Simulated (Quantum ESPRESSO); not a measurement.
**Workfunction calculation, with input and output: Cu4Au3 (part 1 of 2)**

System: Cu4Au3 (slab, 7 atoms in the cell).
Method: Kohn-Sham DFT of a periodic cell, PBE, unnamed-code NC SR PBE, no spin polarisation (Quantum ESPRESSO 7.5).

The structure derives from an entry of the Crystallography Open Database.

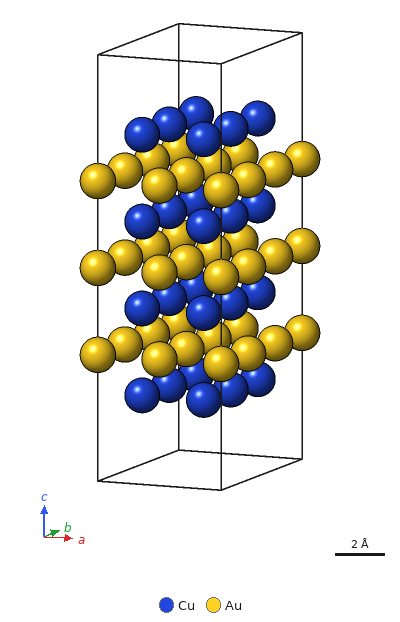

*The input geometry (spheres-only view of the 2 × 3 repeat of the cell, with the vacuum cut short, seen slightly off an axis). An atom can appear more than once, as a periodic image.*

Input:
```
&CONTROL
  calculation = 'scf'
  prefix = 'pwscf'
  outdir = './tmp'
  pseudo_dir = './pseudo'
  tprnfor = .true.
  disk_io = 'low'
/
&SYSTEM
  ibrav = 0
  celldm(1) = 8
  nat = 7
  ntyp = 2
  ecutwfc = 92
  nbnd = 84
  occupations = 'smearing'
  smearing = 'fd'
  degauss = 0.00367493
  assume_isolated = 'esm'
  esm_bc = 'bc1'
/
&ELECTRONS
  conv_thr = 7d-09
  electron_maxstep = 150
  mixing_beta = 0.3
  mixing_mode = 'local-TF'
/
ATOMIC_SPECIES
Cu    63.5460 Cu.upf
Au   196.9666 Au.upf
CELL_PARAMETERS alat
  0.6614041436190   0.0000000000000   0.0000000000000
  0.0000000000000   0.6614041436190   0.0000000000000
  0.0000000000000   0.0000000000000   6.1439720626895
ATOMIC_POSITIONS crystal
Cu     0.5000000000    0.5000000000   -0.2116493656
Au     0.0000000000    0.0000000000   -0.1410995771
Cu     0.5000000000    0.5000000000   -0.0705497885
Au     0.0000000000    0.0000000000    0.0000000000
Cu     0.5000000000    0.5000000000    0.0705497885
Au     0.0000000000    0.0000000000    0.1410995771
Cu     0.5000000000    0.5000000000    0.2116493656
K_POINTS automatic
7 7 1 0 0 0
```

File pp_density.in:
```
&INPUTPP
  prefix = 'pwscf'
  outdir = './tmp'
  filplot = 'density.dat'
  plot_num = 0
/
&PLOT
  nfile = 1
  filepp(1) = 'density.dat'
  iflag = 3
  output_format = 6
  fileout = 'density.cube'
/
```

File pp_potential.in:
```
&INPUTPP
  prefix = 'pwscf'
  outdir = './tmp'
  filplot = 'potential.dat'
  plot_num = 11
/
&PLOT
  nfile = 1
  filepp(1) = 'potential.dat'
  iflag = 3
  output_format = 6
  fileout = 'potential.cube'
/
```

File pp_elf.in:
```
&INPUTPP
  prefix = 'pwscf'
  outdir = './tmp'
  filplot = 'elf.dat'
  plot_num = 8
/
&PLOT
  nfile = 1
  filepp(1) = 'elf.dat'
  iflag = 3
  output_format = 6
  fileout = 'elf.cube'
/
```

Run on 2 threads of Arm Neoverse V1, 24 GiB of memory available, shared host.

Launched with:
```bash
OMP_NUM_THREADS=1 mpirun -n 2 pw.x -nk 2 -in pw.in > pw.out
OMP_NUM_THREADS=1 mpirun -n 1 pp.x -in pp_density.in > pp_density.out
OMP_NUM_THREADS=1 mpirun -n 1 pp.x -in pp_potential.in > pp_potential.out
OMP_NUM_THREADS=1 mpirun -n 1 pp.x -in pp_elf.in > pp_elf.out
```

Output:
```
This program is part of the open-source Quantum ESPRESSO suite
     for quantum simulation of materials; please cite
         "P. Giannozzi et al., J. Phys.:Condens. Matter 21 395502 (2009);
         "P. Giannozzi et al., J. Phys.:Condens. Matter 29 465901 (2017);
         "P. Giannozzi et al., J. Chem. Phys. 152 154105 (2020);
          URL
     in publications or presentations arising from this work. More details at

     Message from routine setup:
     using ibrav=0 with symmetry is DISCOURAGED, use correct ibrav instead

     K-points division:     npool     =       2
     Subspace diagonalization in iterative solution of the eigenvalue problem:
     a serial algorithm will be used

     G-vector sticks info
     --------------------
     sticks:   dense  smooth     PW     G-vecs:    dense   smooth      PW
     Sum         821     821    241               163913   163913   25585

     Using Slab Decomposition

     bravais-lattice index     =            0
     lattice parameter (alat)  =       8.0000  a.u.
     unit-cell volume          =    1376.1096 (a.u.)^3
     number of atoms/cell      =            7
     number of atomic types    =            2
     number of electrons       =       133.00
     number of Kohn-Sham states=           84
     kinetic-energy cutoff     =      92.0000  Ry
     charge density cutoff     =     368.0000  Ry
     scf convergence threshold =      7.0E-09
     mixing beta               =       0.3000
     number of iterations used =            8  local-TF  mixing
     Exchange-correlation= PBE
                           (   1   4   3   4   0   0   0)

     Effective Screening Medium Method
     =================================
     Boundary Conditions: Vacuum-Slab-Vacuum
     total charge in unit cell        =   0.0000
     grid points for fit at edges     =        4

     celldm(1)=   8.000000  celldm(2)=   0.000000  celldm(3)=   0.000000
     celldm(4)=   0.000000  celldm(5)=   0.000000  celldm(6)=   0.000000

     crystal axes: (cart. coord. in units of alat)
               a(1) = (   0.661404   0.000000   0.000000 )
               a(2) = (   0.000000   0.661404   0.000000 )
               a(3) = (   0.000000   0.000000   6.143972 )

     reciprocal axes: (cart. coord. in units 2 pi/alat)
               b(1) = (  1.511935  0.000000  0.000000 )
               b(2) = (  0.000000  1.511935  0.000000 )
               b(3) = (  0.000000  0.000000  0.162761 )

     PseudoPot. # 1 for Cu read from file:
     Cu.upf
     Pseudo is Norm-conserving + core correction, Zval = 19.0
    unnamed make-channels, of a published file: Generated using ONCVPSP code by D. R.
     Using radial grid of 1492 points,  7 beta functions with:
                l(1) =   0
                l(2) =   0
                l(3) =   1
                l(4) =   1
                l(5) =   2
                l(6) =   2
                l(7) =   3

     PseudoPot. # 2 for Au read from file:
     Au.upf
     Pseudo is Norm-conserving + core correction, Zval = 19.0
    unnamed make-channels, of a published file: Generated using ONCVPSP code by D. R.
     Using radial grid of 1356 points,  7 beta functions with:
                l(1) =   0
                l(2) =   0
                l(3) =   1
                l(4) =   1
                l(5) =   2
                l(6) =   2
                l(7) =   3

     atomic species   valence    mass     pseudopotential
     Cu               19.00    63.54600     Cu( 1.00)
     Au               19.00   196.96660     Au( 1.00)

     16 Sym. Ops., with inversion, found

   Cartesian axes

     site n.     atom                  positions (alat units)
         1        Cu     tau(   1) = (   0.3307021   0.3307021  -1.3003678  )
         2        Au     tau(   2) = (   0.0000000   0.0000000  -0.8669119  )
         3        Cu     tau(   3) = (   0.3307021   0.3307021  -0.4334559  )
         4        Au     tau(   4) = (   0.0000000   0.0000000   0.0000000  )
         5        Cu     tau(   5) = (   0.3307021   0.3307021   0.4334559  )
         6        Au     tau(   6) = (   0.0000000   0.0000000   0.8669119  )
         7        Cu     tau(   7) = (   0.3307021   0.3307021   1.3003678  )

     number of k points=    10  Fermi-Dirac smearing, width (Ry)=  0.0037
                       cart. coord. in units 2pi/alat
        k(    1) = (   0.0000000   0.0000000   0.0000000), wk =   0.0408163
        k(    2) = (   0.0000000   0.2159907   0.0000000), wk =   0.1632653
        k(    3) = (   0.0000000   0.4319814   0.0000000), wk =   0.1632653
        k(    4) = (   0.0000000   0.6479721   0.0000000), wk =   0.1632653
        k(    5) = (   0.2159907   0.2159907   0.0000000), wk =   0.1632653
        k(    6) = (   0.2159907   0.4319814   0.0000000), wk =   0.3265306
        k(    7) = (   0.2159907   0.6479721   0.0000000), wk =   0.3265306
        k(    8) = (   0.4319814   0.4319814   0.0000000), wk =   0.1632653
        k(    9) = (   0.4319814   0.6479721   0.0000000), wk =   0.3265306
        k(   10) = (   0.6479721   0.6479721   0.0000000), wk =   0.1632653

     Dense  grid:   163913 G-vectors     FFT dimensions: (  36,  36, 320)

     Initial potential from superposition of free atoms

     starting charge     132.9984, renormalised to     133.0000

     negative rho (up, down):  1.610E-05 0.000E+00
     Starting wfcs are   70 randomized atomic wfcs +   14 random wfcs

     Self-consistent Calculation

     iteration #  1     ecut=    92.00 Ry     beta= 0.30
     Davidson diagonalization with overlap
     c_bands:  3 eigenvalues not converged
     c_bands:  2 eigenvalues not converged
     c_bands:  1 eigenvalues not converged
     ethr =  1.00E-02,  avg # of iterations = 16.6

     Threshold (ethr) on eigenvalues was too large:
     Diagonalizing with lowered threshold

     Davidson diagonalization with overlap
     c_bands:  5 eigenvalues not converged
     c_bands:  1 eigenvalues not converged
     c_bands:  1 eigenvalues not converged
     c_bands:  1 eigenvalues not converged
     ethr =  4.50E-04,  avg # of iterations = 31.0

     negative rho (up, down):  1.365E-04 0.000E+00

     total energy              =   -2406.10398822 Ry
     estimated scf accuracy    <       0.69498345 Ry

     iteration #  2     ecut=    92.00 Ry     beta= 0.30
     Davidson diagonalization with overlap
     ethr =  5.23E-04,  avg # of iterations =  3.1

     negative rho (up, down):  7.327E-05 0.000E+00

     total energy              =   -2405.99374818 Ry
     estimated scf accuracy    <       0.30232413 Ry

     iteration #  3     ecut=    92.00 Ry     beta= 0.30
     Davidson diagonalization with overlap
     ethr =  2.27E-04,  avg # of iterations =  9.1

     negative rho (up, down):  1.322E-07 0.000E+00

     total energy              =   -2406.02472424 Ry
     estimated scf accuracy    <       0.03291569 Ry

     iteration #  4     ecut=    92.00 Ry     beta= 0.30
     Davidson diagonalization with overlap
     c_bands:  1 eigenvalues not converged
     c_bands:  4 eigenvalues not converged
     c_bands:  4 eigenvalues not converged
     ethr =  2.47E-05,  avg # of iterations = 26.0

     negative rho (up, down):  7.971E-08 0.000E+00

     total energy              =   -2406.08889025 Ry
     estimated scf accuracy    <       0.04713827 Ry

     iteration #  5     ecut=    92.00 Ry     beta= 0.30
     Davidson diagonalization with overlap
     c_bands:  1 eigenvalues not converged
     c_bands:  1 eigenvalues not converged
     ethr =  2.47E-05,  avg # of iterations =  7.2

     negative rho (up, down):  5.261E-06 0.000E+00

     total energy              =   -2406.05346957 Ry
     estimated scf accuracy    <       0.06604425 Ry

     iteration #  6     ecut=    92.00 Ry     beta= 0.30
     Davidson diagonalization with overlap
     ethr =  2.47E-05,  avg # of iterations =  7.2

     negative rho (up, down):  3.051E-06 0.000E+00

     total energy              =   -2406.07204488 Ry
     estimated scf accuracy    <       0.00985855 Ry

     iteration #  7     ecut=    92.00 Ry     beta= 0.30
     Davidson diagonalization with overlap
     c_bands:  2 eigenvalues not converged
     c_bands:  1 eigenvalues not converged
     ethr =  7.41E-06,  avg # of iterations = 14.1

     negative rho (up, down):  4.900E-07 0.000E+00

     total energy              =   -2406.07167322 Ry
     estimated scf accuracy    <       0.00459032 Ry

     iteration #  8     ecut=    92.00 Ry     beta= 0.30
     Davidson diagonalization with overlap
     c_bands:  1 eigenvalues not converged
     c_bands:  3 eigenvalues not converged
     ethr =  3.45E-06,  avg # of iterations = 15.5

     negative rho (up, down):  1.468E-07 0.000E+00

     total energy              =   -2406.07293863 Ry
     estimated scf accuracy    <       0.00039535 Ry

     iteration #  9     ecut=    92.00 Ry     beta= 0.30
     Davidson diagonalization with overlap
     c_bands:  2 eigenvalues not converged
     c_bands:  1 eigenvalues not converged
     ethr =  2.97E-07,  avg # of iterations = 16.1

     total energy              =   -2406.07400935 Ry
     estimated scf accuracy    <       0.00033985 Ry

     iteration # 10     ecut=    92.00 Ry     beta= 0.30
     Davidson diagonalization with overlap
     c_bands:  1 eigenvalues not converged
     ethr =  2.56E-07,  avg # of iterations =  9.6

     total energy              =   -2406.07364328 Ry
     estimated scf accuracy    <       0.00173901 Ry

     iteration # 11     ecut=    92.00 Ry     beta= 0.30
     Davidson diagonalization with overlap
     c_bands:  1 eigenvalues not converged
     ethr =  2.56E-07,  avg # of iterations =  7.3

     total energy              =   -2406.07400250 Ry
     estimated scf accuracy    <       0.00007767 Ry

     iteration # 12     ecut=    92.00 Ry     beta= 0.30
     Davidson diagonalization with overlap
     ethr =  5.84E-08,  avg # of iterations =  8.9

     total energy              =   -2406.07406539 Ry
     estimated scf accuracy    <       0.00015391 Ry

     iteration # 13     ecut=    92.00 Ry     beta= 0.30
     Davidson diagonalization with overlap
     ethr =  5.84E-08,  avg # of iterations =  2.9

     total energy              =   -2406.07386003 Ry
     estimated scf accuracy    <       0.00015000 Ry

     iteration # 14     ecut=    92.00 Ry     beta= 0.30
     Davidson diagonalization with overlap
     ethr =  5.84E-08,  avg # of iterations =  2.3

     total energy              =   -2406.07377561 Ry
     estimated scf accuracy    <       0.00002580 Ry

     iteration # 15     ecut=    92.00 Ry     beta= 0.30
     Davidson diagonalization with overlap
     ethr =  1.94E-08,  avg # of iterations =  4.8

     total energy              =   -2406.07375312 Ry
     estimated scf accuracy    <       0.00000368 Ry

     iteration # 16     ecut=    92.00 Ry     beta= 0.30
     Davidson diagonalization with overlap
     ethr =  2.77E-09,  avg # of iterations = 10.5

     total energy              =   -2406.07371554 Ry
     estimated scf accuracy    <       0.00002801 Ry

     iteration # 17     ecut=    92.00 Ry     beta= 0.30
     Davidson diagonalization with overlap
     ethr =  2.77E-09,  avg # of iterations =  1.0

     negative rho (up, down):  1.924E-08 0.000E+00

     total energy              =   -2406.07355733 Ry
     estimated scf accuracy    <       0.00001915 Ry

     iteration # 18     ecut=    92.00 Ry     beta= 0.30
     Davidson diagonalization with overlap
     ethr =  2.77E-09,  avg # of iterations =  2.5

     negative rho (up, down):  6.160E-07 0.000E+00

     total energy              =   -2406.07354239 Ry
     estimated scf accuracy    <       0.00000894 Ry

     iteration # 19     ecut=    92.00 Ry     beta= 0.30
     Davidson diagonalization with overlap
     ethr =  2.77E-09,  avg # of iterations =  6.4

     negative rho (up, down):  2.375E-07 0.000E+00

     total energy              =   -2406.07354597 Ry
     estimated scf accuracy    <       0.00000008 Ry

     iteration # 20     ecut=    92.00 Ry     beta= 0.30
     Davidson diagonalization with overlap
     c_bands:  1 eigenvalues not converged
     c_bands:  1 eigenvalues not converged
     ethr =  5.72E-11,  avg # of iterations = 17.4

     negative rho (up, down):  3.172E-08 0.000E+00

     total energy              =   -2406.07354779 Ry
     estimated scf accuracy    <       0.00000048 Ry

     iteration # 21     ecut=    92.00 Ry     beta= 0.30
     Davidson diagonalization with overlap
     ethr =  5.72E-11,  avg # of iterations =  3.9

     total energy              =   -2406.07354824 Ry
     estimated scf accuracy    <       0.00000061 Ry

     iteration # 22     ecut=    92.00 Ry     beta= 0.30
     Davidson diagonalization with overlap
     ethr =  5.72E-11,  avg # of iterations =  2.0

     total energy              =   -2406.07355094 Ry
     estimated scf accuracy    <       0.00000037 Ry

     iteration # 23     ecut=    92.00 Ry     beta= 0.30
     Davidson diagonalization with overlap
     ethr =  5.72E-11,  avg # of iterations =  8.5

     total energy              =   -2406.07354912 Ry
     estimated scf accuracy    <       0.00000017 Ry

     iteration # 24     ecut=    92.00 Ry     beta= 0.30
     Davidson diagonalization with overlap
     ethr =  5.72E-11,  avg # of iterations =  4.8

     negative rho (up, down):  1.111E-08 0.000E+00

     total energy              =   -2406.07354661 Ry
     estimated scf accuracy    <       0.00000003 Ry

     iteration # 25     ecut=    92.00 Ry     beta= 0.30
     Davidson diagonalization with overlap
     ethr =  2.49E-11,  avg # of iterations =  5.4

     total energy              =   -2406.07354698 Ry
     estimated scf accuracy    <       0.00000022 Ry

     iteration # 26     ecut=    92.00 Ry     beta= 0.30
     Davidson diagonalization with overlap
     ethr =  2.49E-11,  avg # of iterations =  1.0

     total energy              =   -2406.07354739 Ry
     estimated scf accuracy    <       0.00000017 Ry

     iteration # 27     ecut=    92.00 Ry     beta= 0.30
     Davidson diagonalization with overlap
     ethr =  2.49E-11,  avg # of iterations =  1.0

     total energy              =   -2406.07354709 Ry
     estimated scf accuracy    <       0.00000014 Ry

     iteration # 28     ecut=    92.00 Ry     beta= 0.30
     Davidson diagonalization with overlap
     ethr =  2.49E-11,  avg # of iterations =  1.0

     total energy              =   -2406.07355008 Ry
     estimated scf accuracy    <       0.00000011 Ry

     iteration # 29     ecut=    92.00 Ry     beta= 0.30
     Davidson diagonalization with overlap
     ethr =  2.49E-11,  avg # of iterations =  6.2

     End of self-consistent calculation

          k = 0.0000 0.0000 0.0000 ( 20443 PWs)   bands (ev):
```

Time and hardware: the Quantum ESPRESSO run behind this took 15 min of wall time on 2 MPI ranks of Arm Neoverse V1. The machine was shared, so the time is rough.
